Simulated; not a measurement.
# Monolayer GaGeTe as photoemission might map it

A single sheet of GaGeTe, cut from the crystal (space group R3̄m), with relaxed atoms (a = 4.053 Å in the plane). On the left, the states along lines of the zone; on the right, cuts at fixed wave vector, each scaled to its own maximum. Calculated with the r²SCAN functional (a plane-wave cutoff of 500 eV and 6 × 6 × 1 k-points). Zero is the highest filled state on the path.

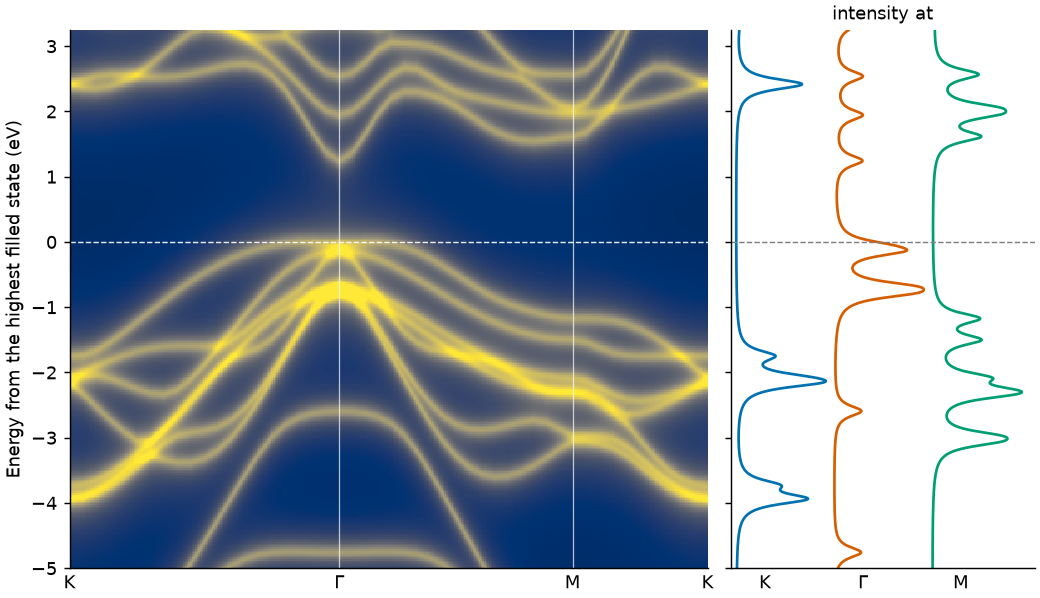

## Read from the plot

1. At which energies does the curve at K peak, counting down from zero?
2. Is this a metal or does it have a gap?

## Answers

1. At −1.75, −2.13, −3.75 and −3.94 eV.
2. The highest filled state on the path lies between Γ and K, about 15 % of the way from Γ, the lowest empty one at Γ: an indirect gap of 1.24 eV, with 1.29 eV for the smallest vertical step, at Γ. The two differ so little that spin–orbit coupling, another lattice constant or another functional could make the gap direct.

For this picture levels are drawn 200 meV wide (full width at half height), and joined by number between the computed points, so a crossing can look like a narrow gap; bright means much weight. Intensities here are pure spectral weight; light polarisation and matrix elements would change them. Photoemission itself sees only the part below zero. Gaps from this functional are too small as a rule. Spin–orbit coupling is left out; a second run with it takes the gap on the mesh from 1.29 to 1.17 eV.

The run (SCF, states at listed k-points, fields at the nuclei and DOS, r2SCAN, GaGeTe, 6 atoms, k-mesh 6×6×1, cutoff 500 eV) took 20 s on 4 threads of Intel Xeon Platinum 8375C at 2.90GHz (Ice Lake), shared host.
